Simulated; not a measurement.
# Single-point calculation of N2

The run: single-point calculation of N2. Method and program: RKS PBE0-D4/def2-TZVPPD.

The geometry is one partner of a complex, in the basis of both. The input adds 6 ghost centres (basis functions without nuclei or electrons, not drawn) at the places of a partner molecule, so the energy is that in the basis of the pair. The geometry comes from this level: PBE0-D4/def2-TZVP.

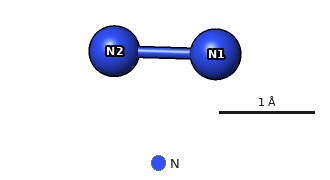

The structure (ball-and-stick view, seen at a tilt; atoms are numbered from 1 in the order of the input). Bond lengths as drawn: N–N 1.09 Å.

Input
```yaml
crystal:
  periodic: [false, false, false]
  atoms:
    - {symbol: N, position_ang: [0.090483, 0.486092, 2.398436]}
    - {symbol: N, position_ang: [0.406843, 0.251355, 3.413632]}
basis:
  gaussian:
    orbitals: "def2-TZVPPD.json"
    ghost_atoms:
      - {symbol: C, position_ang: [0.094531, -0.313126, -1.209453]}
      - {symbol: O, position_ang: [-0.984319, 0.419101, -0.679812]}
      - {symbol: H, position_ang: [-0.203924, -0.657022, -2.200521]}
      - {symbol: H, position_ang: [0.339132, -1.195398, -0.604015]}
      - {symbol: H, position_ang: [1.000636, 0.296234, -1.319667]}
      - {symbol: H, position_ang: [-0.743381, 0.712866, 0.201400]}
hamiltonian: {xc: pbe0, dispersion: d4}
```

Hardware: 4 threads of Arm Neoverse V2, 23 GiB of memory available, shared host.

Run as:
```bash
dft run in.yaml --threads 4 --pin off --events-out ev --progress --plain --max-ram 9574MiB
```

Output
```
Functional definition: PBE0
  name "PBE0"
  cite "Adamo & Barone, J. Chem. Phys. 110, 6158 (1999) doi:10.1063/1.478522"
  cite "Perdew, Burke & Ernzerhof, Phys. Rev. Lett. 77, 3865 (1996) doi:10.1103/PhysRevLett.77.3865"
  parent pbe
  parameter a = 0.25
  parameter kappa = 0.804
  parameter beta = 0.06672455060314922
  exchange = (1 - a)*pbe_x(kappa = kappa, mu = beta*pi^2/3) + a*exact_x
  correlation = pbe_c(beta = beta)
904 factors; their error is unknown
mean field evaluation 1: about -2977.2232 eV, gradient 2.3e1 eV
mean field evaluation 2: about -2977.7489 eV, gradient 1.5e1 eV
mean field evaluation 4: about -2978.1878 eV, gradient 6.6e-2 eV
mean field evaluation 8: about -2978.2015 eV, gradient 6.4e-4 eV
mean field -2978.20154860 eV, -109.4468882137 hartree, gradient 5.4e-5 eV, S^2 0.000000; 0 other end points of the search recorded, 0 dependent functions left out
reference -2978.20156791 eV, -109.4468889231 hartree; 7, 7 occupied and 212, 212 virtual orbitals, 904 factors
Total energy: -2978.20955717 eV, -109.4471825231 hartree
```

Results in brief

```csv
quantity,value
outcome,converged
total energy,−2978.2096 eV
mean-field energy,−2978.2016 eV
dispersion energy,−0.0080 eV
SCF solution under orbital rotations,stable
wall time,0.85 s (CPU time 2.9 s)
peak memory,0.43 GiB
```
